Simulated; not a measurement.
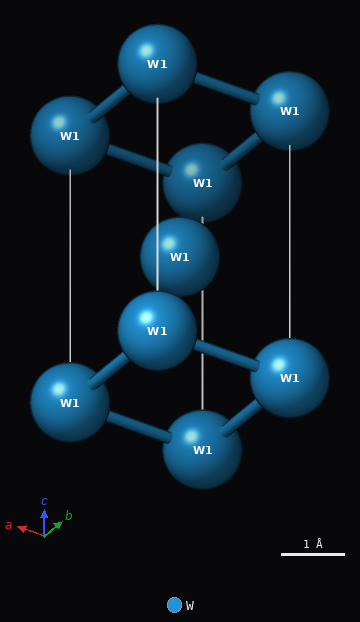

**Figure 1.** The structure (ball-and-stick view of the cell 2 times as large as that of the calculation, set on its symmetry axes, seen at an oblique angle; atoms are numbered from 1 in the order of the input). Near neighbours in the crystal (not all of them lie inside the picture): W has 4 W at 2.52 Å.

Single-point calculation of W

The run: single-point calculation of W (1 atom in the cell). Method and program: DFT, PBEsol, paw_fr, spin-orbit coupling.

The structure derives from an entry of the Crystallography Open Database. Figures and captions count atoms from 1; the log counts them from 0 in places.

**Output**
```
Engine: dft, x86_64-unknown-linux-gnu
Pseudopotentials: kind: paw_fr
Pseudopotential: W, paw_fr, valence charge 14, recommended cutoff 420 eV (normal), W.paw#standard-fr
Functional definition: PBEsol
  exchange = pbesol_x
  correlation = pbesol_c
non-collinear run that drives no moment, with spin-orbit: no starting moment large enough to seed its density (crystal.atoms[].spin), no starting occupations that ask for one, no magnetisation constraint and no magnetic field, so the semilocal B_xc is pinned to zero
Crystal: 1 atoms, lattice volume = 15.976 Å³
Basis set: ecut = 420 eV, 313 PW (Γ), exchange–correlation on 48×48×36 points (8 copies of the dense FFT grid, shifted against one another)
Bands: 22, of which v1, the nominal top of the filled ones, is band 14 counted from 1 (13 counted from 0)
Symmetry: 16 space group operations + 16 with time reversal
Magnetic group: BNS 139.532 (UNI 1192), of the structure as read, at distance tolerance 2.5e-5 Å
k-points: 1639 of 21952
Projection manifold: j_resolved (fully-relativistic pseudo-atomic orbitals)
Non-local potential: W, projectors of the file, l = 0: 3, l = 1: 4, l = 2: 4, l = 3: 2
PAW form: soft (Blöchl's): semilocal exchange-correlation on the pseudo side does not see the compensation charge
PAW frozen core: W, regenerated for the run's functional, and the local potential with it (the file was generated under x = pbe(κ = 0.804, μ = 0.2195149727645171), c = pbe(β = 0.06672455060314922))
PAW one-centre angular grid: W, 590 points (default); XC on 64 Gauss nodes
Initial density: superposition of atomic densities (chi_scale 0.1, normalization cell)
Initial wavefunctions: pseudopotential atomic-orbital guess
Functional: x = pbesol(κ = 0.804, μ = 0.12345679012345678), c = pbesol(β = 0.046)
SCF iter   1: F=—  HF=-10280.215009 eV  |F-HF|=—  |Δ(HF+E_count)|=         —  Δρ=6.39e-2  dr2=4.58e-1  dr2_m=0.00e0 (ungated)  ethr=3.10e-3  |M|=0.00e0 ∫|m|=0.00e0 μB  |m|>n=0.0e0 m-floor=0.0e0 τ_xc=0.0e0  β_m=0.30  ⟨swp⟩=6.3  Hψ=95782  notcnv=0  defer=42
preconditioner: auto → none  [metal: Δε(μ)=0.003 eV  Ē_g=9.162 eV  σ=0.150 eV  W_gap=0.01  n_scr=2 (ndim 8)  ℏωp=22.8 eV  f_vac=0.000  D(μ)=0.41/eV (n_scr^D=0)  sad-step TF]
SCF iter   2: F=—  HF=-10280.133267 eV  |F-HF|=—  |Δ(HF+E_count)|=   8.17e-2  Δρ=4.79e-2  dr2=2.54e-1  dr2_m=0.00e0 (ungated)  ethr=3.10e-3  |M|=0.00e0 ∫|m|=0.00e0 μB  |m|>n=0.0e0 m-floor=0.0e0 τ_xc=0.0e0  β_m=0.65  ⟨swp⟩=1.9  Hψ=27522  notcnv=0  defer=138
SCF iter   3: F=—  HF=-10280.043324 eV  |F-HF|=—  |Δ(HF+E_count)|=   8.99e-2  Δρ=2.40e-3  dr2=2.95e-4  dr2_m=0.00e0 (ungated)  ethr=1.82e-3  |M|=0.00e0 ∫|m|=0.00e0 μB  |m|>n=0.0e0 m-floor=0.0e0 τ_xc=0.0e0  β_m=0.72  ⟨swp⟩=2.9  Hψ=30378  notcnv=0  defer=1034
SCF iter   4: F=—  HF=-10280.043470 eV  |F-HF|=—  |Δ(HF+E_count)|=   1.46e-4  Δρ=5.05e-4  dr2=2.05e-5  dr2_m=0.00e0 (ungated)  ethr=2.11e-6  |M|=0.00e0 ∫|m|=0.00e0 μB  |m|>n=0.0e0 m-floor=0.0e0 τ_xc=0.0e0  β_m=0.73  ⟨swp⟩=2.0  Hψ=29388  notcnv=0  defer=1652
SCF iter   5: F=—  HF=-10280.043479 eV  |F-HF|=—  |Δ(HF+E_count)|=   9.38e-6  Δρ=7.39e-5  dr2=4.14e-7  dr2_m=0.00e0 (ungated)  ethr=1.47e-7  |M|=0.00e0 ∫|m|=0.00e0 μB  |m|>n=0.0e0 m-floor=0.0e0 τ_xc=0.0e0  β_m=0.75  ⟨swp⟩=2.6  Hψ=27745  notcnv=0  defer=2214
SCF iter   6: F=-10280.043479 eV  HF=-10280.043479 eV  |F-HF|=5.06e-9  |Δ(HF+E_count)|=   1.34e-7  Δρ=1.56e-5  dr2=1.70e-8  dr2_m=0.00e0 (ungated)  ethr=7.14e-10  |M|=0.00e0 ∫|m|=0.00e0 μB  |m|>n=0.0e0 m-floor=0.0e0 τ_xc=0.0e0  ⟨swp⟩=9.8  Hψ=92833  notcnv=0
SCF 1 converged in 6 iterations: F = -10280.043479 eV  dr2 = 1.70e-8
  greatest PAW one-centre occupation: 1.000 electrons in one spin orbital (limit 2), on the W atom at site 0 (counted from 0), in its partial waves of l = 0
SCF converged after 6 iterations
Magnetization: |M| = 0.0000 μB,  M = (+0.0000, +0.0000, +0.0000) μB
Absolute magnetization: 0.0000 μB (∫|m|)
  site 0: m = (+0.0000, +0.0000, +0.0000) μB, |m| = 0.0000 μB  (R = 1.04 Å)
Free energy (F): -10280.043479 eV
Harris-Foulkes:  -10280.043479 eV  (|F-HF|=5.06e-9)
Internal energy: -10280.038198 eV  (E = F + TS)
E sigma→0 (E₀):  -10280.040839 eV
Entropy (-TS):   -0.005281 eV (-5.281 meV/atom)
Fermi energy:    22.365127 eV
--- Per-component energies (eV) ---
  E_band       = -89.299608
  E_kinetic    = 451.758003
  E_local      = -631.000692  (includes V_loc(G=0)·N_el)
  E_nonlocal   = -0.428406
  E_hartree    = 227.779147
  E_xc         = -265.143436
  E_vxc        = -238.832692  (∫ρ·V_xc dr)
  E_paw        = -8456.721295  (= ΣΔE_a)
  E_vpaw       = -126.350597  (= ΣTr[D̂ρ^β])
  E_aug_tail   = -0.000069  (compensation charges beyond the density's cutoff)
  E_ewald      = -1606.508073
  E_core_change = 0.226623  (= ΣΔE_core)
  E_smearing   = -0.005281  (= −TS)
  E_closure    = 0.000000  (closes the sum)
  Σ components = -10280.043479   (vs F -10280.043479, Δ=0.00e0)
--- Forces (eV/Å), atoms counted from 1 ---
  atom   1  W     -0.00000000     0.00000000    -0.00000000
  max |Σ_I F_I| component: 1.26e-29 eV/Å
--- Stress (GPa, compression-positive) ---
       30.545714       0.000000       0.000000
        0.000000      30.545714       0.000000
        0.000000       0.000000     -31.168800
  P = ⅓ Tr σ = 9.9742 GPa (99.742 kbar)
--- Band table (eV; the first three rows and the last of 1639) ---
  k-point 0: bands = ["-51.6649", "-51.6649", "-22.5987", "-22.5987", "-12.7469", "-12.7469", "-12.2235", "-12.2235", "12.7618", "12.7618", "18.2589", "18.2589", "19.9617", "19.9617", "23.6081", "23.6081", "23.9078", "23.9078", "27.8710", "27.8710", "34.6469", "34.6469"]
  k-point 1: bands = ["-51.6625", "-51.6625", "-22.6040", "-22.6040", "-12.7540", "-12.7540", "-12.2387", "-12.2387", "12.8237", "12.8237", "18.3006", "18.3006", "19.9854", "19.9854", "23.5546", "23.5546", "23.8790", "23.8790", "27.7945", "27.7945", "34.7595", "34.7595"]
  k-point 2: bands = ["-51.6556", "-51.6556", "-22.6195", "-22.6195", "-12.7772", "-12.7772", "-12.2803", "-12.2803", "13.0058", "13.0058", "18.4199", "18.4199", "20.0575", "20.0575", "23.3238", "23.3238", "23.8923", "23.8923", "27.5761", "27.5761", "35.0449", "35.0449"]
  k-point 1638: bands = ["-51.6139", "-51.6139", "-22.7915", "-22.7915", "-13.3849", "-13.3849", "-12.3535", "-12.3535", "15.6806", "15.6806", "17.1238", "17.1238", "21.2008", "21.2008", "26.9660", "26.9660", "27.3905", "27.3905", "28.4781", "28.4781", "30.0859", "30.0859"]
```

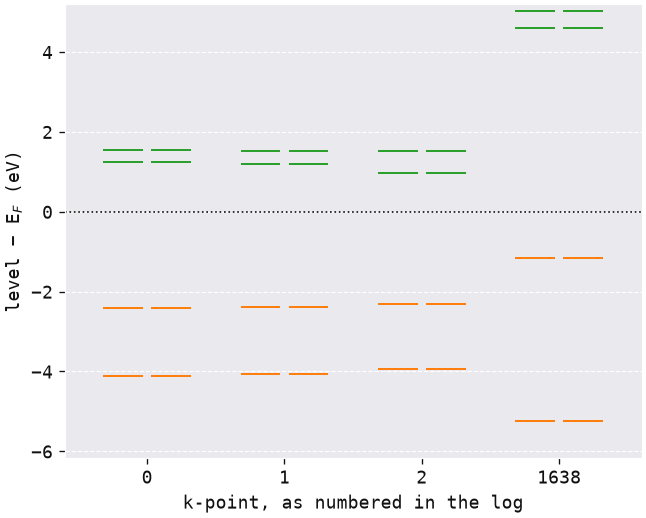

**Figure 2.** Kohn–Sham levels near the Fermi level (dotted) at the few k-points that the log prints; levels within 0.02 eV of each other stand side by side. The system is metallic on the full mesh.

The run was set up as follows.

**Input**
```yaml
crystal:
  lattice:
    - [0.0, 1.7809924207, 2.5183232829]
    - [1.7809924207, 0.0, 2.5183232829]
    - [1.7809924207, 1.7809924207, 0.0]
  atoms:
    - { symbol: W, position: [0.0, 0.0, 0.0] }
basis:
  ecutwfc: 420
kpoints:
  mp_grid: { grid: [28, 28, 28] }
hamiltonian:
  xc: pbesol
  pseudopotentials: { kind: paw_fr }
scf:
  occupations: { method: gaussian, width: 0.15 }
  algorithm: density_mixing
output:
  forces: true
  eigenvalues: true
  stress: true
magnetization:
  noncollinear: true
  spin_orbit: true
```

Command:
```bash
dft run input.yaml --threads 1 --pin off --max-ram 2560MiB --backend cpu --events-out ev --progress --plain --runs-dir out
```

**Summary**

```csv
quantity,value
outcome,converged
space group (tolerance 0.01 Å),I4/mmm (139)
electrons treated,14
free energy,−10280.0435 eV
Fermi energy,22.365 eV
gap on the k-point mesh,none (metallic)
net moment of the cell,0.00 μB
integrated absolute moment,0.00 μB
pressure,9.97 GPa
largest force (length of the vector),under 0.001 eV/Å
hardware,"1 thread of Intel Xeon (Sapphire Rapids), 32 GiB of memory available, shared host"
wall time,43 s
peak memory,1.2 GiB
```

Settings chosen away from the usual ones: hamiltonian.pseudopotentials set to {"kind": "paw_fr"}; magnetization set to {"noncollinear": true, "spin_orbit": true}; scf.algorithm set to density_mixing.
